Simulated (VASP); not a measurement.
# Band-edge properties of CuBiSeO

Aim: the gap of CuBiSeO, the masses at its band edges and their response to strain. The start is a computed cell from the Materials Project.

Method: LDA, no spin polarisation; plane waves and PAW (Cu, Bi_d, Se, O), in the first sound run; inputs show where later runs differ, in VASP 6.6.1.

## (1) Starting point

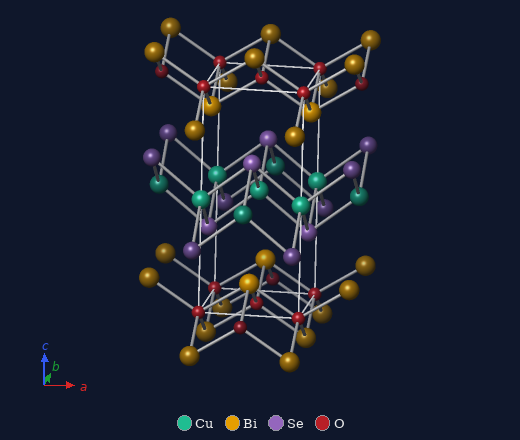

The starting structure, seen slightly off an axis (copper teal, bismuth orange, selenium purple, oxygen red). Some periodic images of atoms are drawn too.

Structure file:

```xyz
8
Lattice="3.9497 0.0000 0.0000 0.0000 3.9497 0.0000 0.0000 0.0000 9.0675" Properties=species:S:1:pos:R:3 pbc="T T T"
Cu    0.0000    0.0000    4.5338
Cu    1.9749    1.9749    4.5338
Bi    0.0000    1.9749    7.7997
Bi    1.9749    0.0000    1.2678
Se    1.9749    0.0000    6.1008
Se    0.0000    1.9749    2.9667
O     1.9749    1.9749    0.0000
O     0.0000    0.0000    0.0000
```

## (2) Relaxation of the atoms

The cell is kept as given; the atoms are relaxed first, so that no residual force shifts the band edges.

File INCAR:

```
SYSTEM = CuBiSeO
PREC = Accurate
ENCUT = 520
EDIFF = 1E-06
NELM = 100
ISMEAR = 0
SIGMA = 0.02
LREAL = .FALSE.
ALGO = Normal
GGA = CA
NBANDS = 47
LORBIT = 11
LWAVE = .FALSE.
LCHARG = .FALSE.
KPAR = 8
IBRION = 2
NSW = 40
ISIF = 2
EDIFFG = -0.005
```

File POSCAR:

```
CuBiSeO
1.0
    3.9497130000      0.0000000000      0.0000000000
    0.0000000000      3.9497130000      0.0000000000
    0.0000000000      0.0000000000      9.0675050000
Cu Bi Se O
2 2 2 2
Direct
    0.0000000000      0.0000000000      0.5000000000
    0.5000000000      0.5000000000      0.5000000000
    0.0000000000      0.5000000000      0.8601790000
    0.5000000000      0.0000000000      0.1398210000
    0.5000000000      0.0000000000      0.6728240000
    0.0000000000      0.5000000000      0.3271760000
    0.5000000000      0.5000000000      0.0000000000
    0.0000000000      0.0000000000      0.0000000000
```

File KPOINTS:

```
Automatic mesh
0
Gamma
8 8 4
0 0 0
```

The projector-augmented-wave data sets are Cu, Bi_d, Se and O (LDA family, release 64).

Launch:

```bash
$ mpirun -np 8 vasp_std
```

The program printed:

```text
[banner, memory and clock lines left out]
running    8 mpi-ranks, on    1 nodes
 distrk:  each k-point on    1 cores,    8 groups
 distr:  one band on    1 cores,    1 groups

 POSCAR found type information on POSCAR CuBiSeO
 POSCAR found :  4 types and       8 ions
|                                                                             |
|           W    W    AA    RRRRR   N    N  II  N    N   GGGG   !!!           |
|           W    W   A  A   R    R  NN   N  II  NN   N  G    G  !!!           |
|           W    W  A    A  R    R  N N  N  II  N N  N  G       !!!           |
|           W WW W  AAAAAA  RRRRR   N  N N  II  N  N N  G  GGG   !            |
|           WW  WW  A    A  R   R   N   NN  II  N   NN  G    G                |
|           W    W  A    A  R    R  N    N  II  N    N   GGGG   !!!           |
|                                                                             |
|     For optimal performance we recommend to set                             |
|       NCORE = 2 up to number-of-cores-per-socket                            |
|     NCORE specifies how many cores store one orbital (NPAR=cpu/NCORE).      |
|     This setting can greatly improve the performance of VASP for DFT.       |
|     The default, NCORE=1 might be grossly inefficient on modern             |
|     multi-core architectures or massively parallel machines. Do your        |
|     Unfortunately you need to use the default for GW and RPA                |
|     calculations (for HF NCORE is supported but not extensively tested      |
|     yet).                                                                   |
|                                                                             |

 LDA part: xc-table for (Slater(with rela. corr.)+CA(PZ))
 , standard interpolation
 POSCAR, INCAR and KPOINTS ok, starting setup
 FFT: planning ... GRIDC
 FFT: planning ... GRID_SOFT
 FFT: planning ... GRID
 WAVECAR not read
 entering main loop
       N       E                     dE             d eps       ncg     rms          rms(c)
DAV:   1     0.883914963178E+03    0.88391E+03   -0.35229E+04  4230   0.207E+03
DAV:   2     0.110529279807E+03   -0.77339E+03   -0.74486E+03  4300   0.546E+02
DAV:   3    -0.368839343898E+02   -0.14741E+03   -0.14145E+03  5508   0.236E+02
DAV:   4    -0.486712492593E+02   -0.11787E+02   -0.11599E+02  5935   0.688E+01
DAV:   5    -0.490462956602E+02   -0.37505E+00   -0.37429E+00  6462   0.140E+01    0.155E+01
DAV:   6    -0.456922644789E+02    0.33540E+01   -0.42677E+01  6335   0.942E+01    0.997E+00
DAV:   7    -0.436089953886E+02    0.20833E+01   -0.12095E+01  5676   0.710E+01    0.383E+00
DAV:   8    -0.436926209432E+02   -0.83626E-01   -0.23903E+00  6034   0.747E+00    0.183E+00
DAV:   9    -0.436561693473E+02    0.36452E-01   -0.11374E-01  5975   0.254E+00    0.457E-01
DAV:  10    -0.436547050800E+02    0.14643E-02   -0.52919E-02  6031   0.351E+00    0.293E-01
DAV:  11    -0.436535379050E+02    0.11672E-02   -0.95138E-03  6492   0.176E+00    0.778E-02
DAV:  12    -0.436536396289E+02   -0.10172E-03   -0.11305E-03  6418   0.544E-01    0.548E-02
DAV:  13    -0.436535856093E+02    0.54020E-04   -0.42508E-04  6637   0.347E-01    0.121E-02
DAV:  14    -0.436535885474E+02   -0.29381E-05   -0.70357E-05  5945   0.776E-02    0.877E-03
DAV:  15    -0.436535880785E+02    0.46893E-06   -0.55366E-06  5223   0.181E-02
   1 F= -.43653588E+02 E0= -.43653588E+02  d E =-.436536E+02
 curvature:   0.00 expect dE= 0.000E+00 dE for cont linesearch  0.000E+00
 trial: gam= 0.00000 g(F)=  0.264E-01 g(S)=  0.000E+00 ort = 0.000E+00 (trialstep = 0.100E+01)
 search vector abs. value=  0.264E-01
 bond charge predicted
       N       E                     dE             d eps       ncg     rms          rms(c)
DAV:   1    -0.436557547740E+02   -0.21662E-02   -0.52079E+00  4779   0.822E+00    0.312E-01
DAV:   2    -0.436723504607E+02   -0.16596E-01   -0.19461E-01  6792   0.345E+00    0.207E-01
DAV:   3    -0.436723104632E+02    0.39998E-04   -0.93487E-03  6176   0.120E+00    0.121E-01
DAV:   4    -0.436720610522E+02    0.24941E-03   -0.10958E-03  6613   0.491E-01    0.844E-02
DAV:   5    -0.436718881630E+02    0.17289E-03   -0.58005E-04  5628   0.199E-01    0.266E-02
DAV:   6    -0.436718863345E+02    0.18285E-05   -0.69130E-05  6336   0.733E-02    0.114E-02
DAV:   7    -0.436718856263E+02    0.70822E-06   -0.59807E-06  5036   0.163E-02
   2 F= -.43671886E+02 E0= -.43671850E+02  d E =-.182975E-01
[...]
3 F= -.43675479E+02 E0= -.43675400E+02  d E =-.218914E-01
[...]
4 F= -.43675494E+02 E0= -.43675414E+02  d E =-.219062E-01
[...]
5 F= -.43677913E+02 E0= -.43677832E+02  d E =-.241871E-02
 trial-energy change:   -0.002419  1 .order   -0.002424   -0.003284   -0.001564
 step:   2.1704(harm=  2.1704)  dis= 0.01733  next Energy=   -43.678629 (dE=-0.313E-02)
 bond charge predicted
       N       E                     dE             d eps       ncg     rms          rms(c)
DAV:   1    -0.436773872218E+02    0.52648E-03   -0.30944E-01  4319   0.216E+00    0.121E-01
DAV:   2    -0.436786602013E+02   -0.12730E-02   -0.13966E-02  6075   0.776E-01    0.415E-02
DAV:   3    -0.436786539174E+02    0.62839E-05   -0.55892E-04  6405   0.321E-01    0.376E-02
DAV:   4    -0.436786437389E+02    0.10179E-04   -0.81068E-05  6454   0.129E-01    0.224E-02
DAV:   5    -0.436786368655E+02    0.68734E-05   -0.16413E-05  5611   0.280E-02    0.109E-02
DAV:   6    -0.436786362697E+02    0.59577E-06   -0.61256E-06  4567   0.128E-02
   6 F= -.43678636E+02 E0= -.43678554E+02  d E =-.314200E-02
 curvature:  -1.20 expect dE=-0.135E-05 dE for cont linesearch -0.441E-07
 trial: gam=-0.00910 g(F)=  0.112E-05 g(S)=  0.000E+00 ort = 0.108E-04 (trialstep = 0.134E+01)
 search vector abs. value=  0.119E-05
 reached required accuracy - stopping structural energy minimisation
```

Run time: 3.7 min. Hardware: 8 MPI ranks of AMD EPYC 7R43, shared host; peak memory 3.2 GiB; 30 min of CPU time.

Lines that name or quote the potential files are left out of all logs, and their timing lines are given in words.

OUTCAR, selected parts (step 2):

```text
ion  position               nearest neighbor table
   1  0.000  0.000  0.500-   5 2.52   6 2.52   6 2.52   5 2.52   2 2.79   2 2.79   2 2.79   2 2.79

  LATTYP: Found a simple tetragonal cell.
 ALAT       =     3.9497130000
 C/A-ratio  =     2.2957376903

 Subroutine GETGRP returns: Found 16 space group operations
 (whereof  8 operations were pure point group operations)

The static configuration has the point symmetry D_2d.
 The point group associated with its full space group is D_4h.

 Found     45 irreducible k-points:

   k-points           NKPTS =     45   k-points in BZ     NKDIM =     45   number of bands    NBANDS=     47

   dimension x,y,z NGX =    30 NGY =   30 NGZ =   70
   dimension x,y,z NGXF=    60 NGYF=   60 NGZF=  140

   ENCUT  =  520.0 eV  38.22 Ry    6.18 a.u.   7.34  7.34 16.86*2*pi/ulx,y,z

   NELECT =      76.0000    total number of electrons

 k-points in reciprocal lattice and weights: Automatic mesh
   0.00000000  0.00000000  0.00000000       0.004
   0.12500000  0.00000000  0.00000000       0.016
   0.25000000  0.00000000  0.00000000       0.016
   0.37500000  0.00000000  0.00000000       0.016
   0.50000000  0.00000000  0.00000000       0.008
   0.12500000  0.12500000  0.00000000       0.016
   0.25000000  0.12500000  0.00000000       0.031
   0.37500000  0.12500000  0.00000000       0.031
   0.50000000  0.12500000  0.00000000       0.016
[...]
0.50000000  0.37500000  0.50000000       0.016
   0.50000000  0.50000000  0.50000000       0.004

 average (electrostatic) potential at core
       1 -64.5729       2 -64.5729       3-105.1795       4-105.1795       5 -57.6955
       6 -57.6955       7 -70.3711       8 -70.3711

 E-fermi :   6.7592

 k-point     1 :       0.0000    0.0000    0.0000
  band No.  band energies     occupation
    ...
     34       5.2777      2.00000
     35       5.4148      2.00000
     36       5.9235      2.00000
     37       6.3937      2.00000
     38       6.3937      2.00000
     39       6.8274      0.00000
     40       7.5132      0.00000
     41       9.6373      0.00000
     42       9.6373      0.00000
     43      10.1017      0.00000
    ...

 k-point     2 :       0.1250    0.0000    0.0000
  band No.  band energies     occupation
    ...
     34       5.1320      2.00000
     35       5.5780      2.00000
     36       6.0378      2.00000
     37       6.2700      2.00000
     38       6.4469      2.00000
     39       7.4507      0.00000
     40       7.8428      0.00000
     41       8.8652      0.00000
     42       9.5774      0.00000
     43       9.9517      0.00000
    ...

 k-point     3 :       0.2500    0.0000    0.0000
  band No.  band energies     occupation
    ...
     34       4.9189      2.00000
     35       5.8472      2.00000
     36       6.1052      2.00000
     37       6.2972      2.00000
     38       6.5680      2.00000
     39       8.0097      0.00000
     40       8.3385      0.00000
     41       8.6054      0.00000
     42       9.4099      0.00000
     43       9.4364      0.00000
    ...

  Total       -5.3469209     -5.3469209     -4.5089747      0.0000000     -0.0000000      0.0000000
  in kB      -60.5613380    -60.5613380    -51.0704284      0.0000000     -0.0000000      0.0000000
  external PRESSURE =     -57.3977014 kB  Pullay stress =       0.0000000 kB

  energy-cutoff  :      520.00
  volume of cell :      141.46
      direct lattice vectors                 reciprocal lattice vectors
     3.949713000  0.000000000  0.000000000     0.253182953  0.000000000  0.000000000
     0.000000000  3.949713000  0.000000000     0.000000000  0.253182953  0.000000000
     0.000000000  0.000000000  9.067505000     0.000000000  0.000000000  0.110283920

 POSITION                                       TOTAL-FORCE (eV/Angst)
 -----------------------------------------------------------------------------------
      3.94971      3.94971      4.53375        -0.000000      0.000000      0.000000
      1.97486      1.97486      4.53375         0.000000     -0.000000      0.000000
      3.94971      1.97486      7.82268         0.000000     -0.000000     -0.003299
      1.97486      3.94971      1.24482         0.000000     -0.000000      0.003299
      1.97486      3.94971      6.05447         0.000000      0.000000      0.000846
      3.94971      1.97486      3.01304         0.000000     -0.000000     -0.000846
      1.97486      1.97486      0.00000         0.000000     -0.000000      0.000000
      3.94971      0.00000      0.00000         0.000000      0.000000      0.000000
 -----------------------------------------------------------------------------------
    total drift:                                0.000000      0.000000      0.000000

  FREE ENERGIE OF THE ION-ELECTRON SYSTEM (eV)
  ---------------------------------------------------
  free  energy   TOTEN  =       -43.6786362697 eV

  energy  without entropy=      -43.6784725355  energy(sigma->0) =      -43.67855440

 reached required accuracy - stopping structural energy minimisation

 total charge
# of ion       s       p       d       tot
------------------------------------------
    1        0.354   0.323   9.280   9.957
    2        0.354   0.323   9.280   9.957
    3        1.633   0.898  10.003  12.534
    4        1.633   0.898  10.003  12.534
    5        1.450   2.344   0.049   3.843
    6        1.450   2.344   0.049   3.843
    7        1.570   3.373   0.000   4.943
    8        1.570   3.373   0.000   4.943
--------------------------------------------------
tot         10.015  13.875  38.665  62.554

[... 3 further parts left out ...]
```

CONTCAR:

```
CuBiSeO
   1.00000000000000
     3.9497130000000000    0.0000000000000000    0.0000000000000000
     0.0000000000000000    3.9497130000000000    0.0000000000000000
     0.0000000000000000    0.0000000000000000    9.0675050000000006
  Cu              Bi              Se              O
     2     2     2     2
Direct
     1.0000000000000000    1.0000000000000000    0.5000000000000000
     0.5000000000000000    0.5000000000000000    0.5000000000000000
     1.0000000000000000    0.5000000000000000    0.8627160189313537
     0.5000000000000000    1.0000000000000000    0.1372839810686462
     0.5000000000000000    1.0000000000000000    0.6677103665613932
     1.0000000000000000    0.5000000000000000    0.3322896334386069
     0.5000000000000000    0.5000000000000000    0.0000000000000000
     1.0000000000000000    0.0000000000000000    0.0000000000000000
```

This run has no spin polarisation, although Cu can carry a moment. The run keeps the 16 symmetry operations of its start, so it cannot find a distortion of lower symmetry.

Step by step:

```tsv
step	energy less that of the first step (eV)	largest force (eV/Å)
1	0.0000	0.3817
2	-0.0183	0.2168
3	-0.0219	0.1312
4	-0.0219	0.1261
5	-0.0243	0.0594
6	-0.0250	0.0033
```

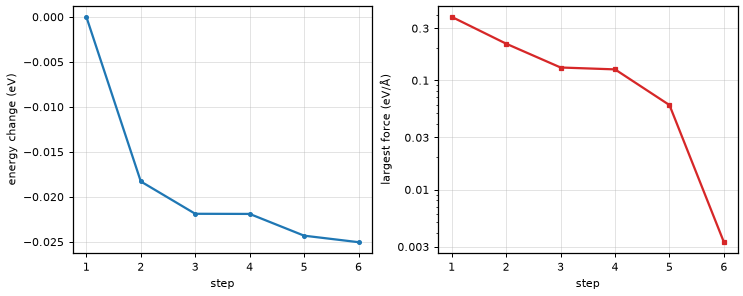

Energy and largest force along the relaxation.

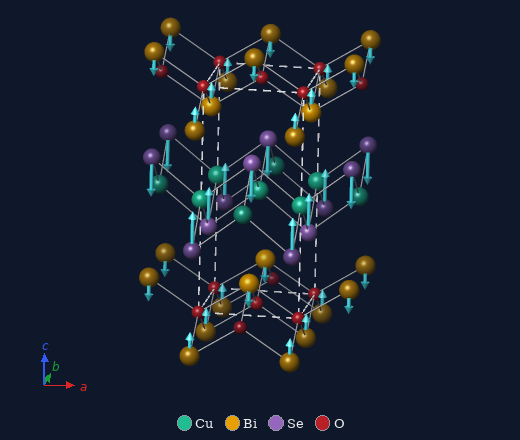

Displacements in the relaxation, exaggerated; the longest in the cell stands for 0.05 Å. Some periodic images of atoms are drawn too.

The atoms that moved most (Å):

```tsv
atom	dx	dy	dz	length
Se5	0.000	0.000	-0.046	0.046
Se6	0.000	0.000	0.046	0.046
Bi3	0.000	0.000	0.023	0.023
Bi4	0.000	0.000	-0.023	0.023
```

The relaxed structure:

```xyz
8
Lattice="3.9497 0.0000 0.0000 0.0000 3.9497 0.0000 0.0000 0.0000 9.0675" Properties=species:S:1:pos:R:3 pbc="T T T"
Cu    0.0000    0.0000    4.5338
Cu    1.9749    1.9749    4.5338
Bi    0.0000    1.9749    7.8227
Bi    1.9749    0.0000    1.2448
Se    1.9749    0.0000    6.0545
Se    0.0000    1.9749    3.0130
O     1.9749    1.9749    0.0000
O     0.0000    0.0000    0.0000
```

Numbers from this step:

```
electronic cycles       : 45
electrons               : 76
bands                   : 47
irreducible k-points    : 45
symmetry operations     : 16
free energy (TOTEN)     : -43.68 eV
energy at zero smearing : -43.68 eV
Fermi energy            : 6.759 eV
pressure                : -5.740 GPa
metallic                : yes
```

The relaxation ends 3.1 meV an atom lower, with a largest force of 0.0033 eV/Å.

(Part 1 of 2 ends here.)

[Lines on the potential files, build, host, timing and source positions are cut from VASP's logs without a mark.]

[Logs are printed without paths, hosts, clocks, repeated set-up lines and the standing remarks that a program may print on its own settings, such as how far it seeks lower states.]

[Hosts, paths, dates, database ids (printed as entryN), source tags and the programs' standing remarks are cut or masked in the printed files.]

[In band tables of VASP the shares of atoms and orbitals are scaled to a sum of 1 inside the atoms' spheres.]
